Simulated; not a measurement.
# TaGa₃: a superstructure and its bands

TaGa₃ in the tetragonal space group I4/mmm, with a = 3.790 Å and c = 8.940 Å. Its primitive cell is four times as large as that of a simpler lattice with one atom a cell, if the elements that take turns on its sites are counted as one. The map shows how much of each wave vector k of the small cell the states hold. For this picture levels are drawn 200 meV wide (full width at half height); bright means much weight. Computed with r²SCAN (a plane-wave cutoff of 500 eV and 12 × 12 × 12 k-points). Zero is the Fermi level. Labels are those of the small cell's zone, taken as ideal and cubic; the true cell is far from cubic, so points that a cubic lattice makes alike can differ here.

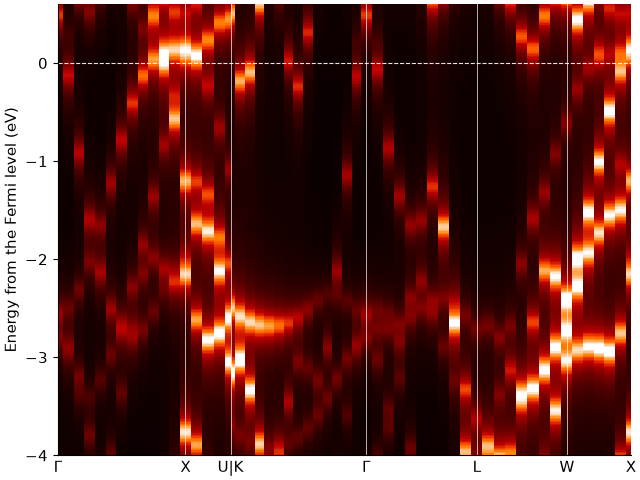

Levels that hold at least 0.8 of a state, those at one energy counted together, carry under 1 % of the filled weight down to −4.0 eV, fragments under one half 49 %. In this range no band of the simple lattice runs through unbroken. Deeper bands aren't counted, and may be mixed less or more.

## Exercises

1. Why are some of the bands faint?

## Answers

1. The true cell is four times as large, so four wave vectors of the small cell fold onto one, and the order mixes their states. A state's shares over them add up to one. A state that is faint here has its weight at the others.

The run has no spin–orbit coupling, which matters for Ta.

Measured cost: 54 s on 4 threads of Intel Xeon Platinum 8259CL at 2.50GHz (Skylake/Cascade Lake), shared host (SCF, states at listed k-points, bands and DOS, r2SCAN, TaGa3, 4 atoms, k-mesh 12×12×12, cutoff 500 eV, dense mesh 18×18×18).
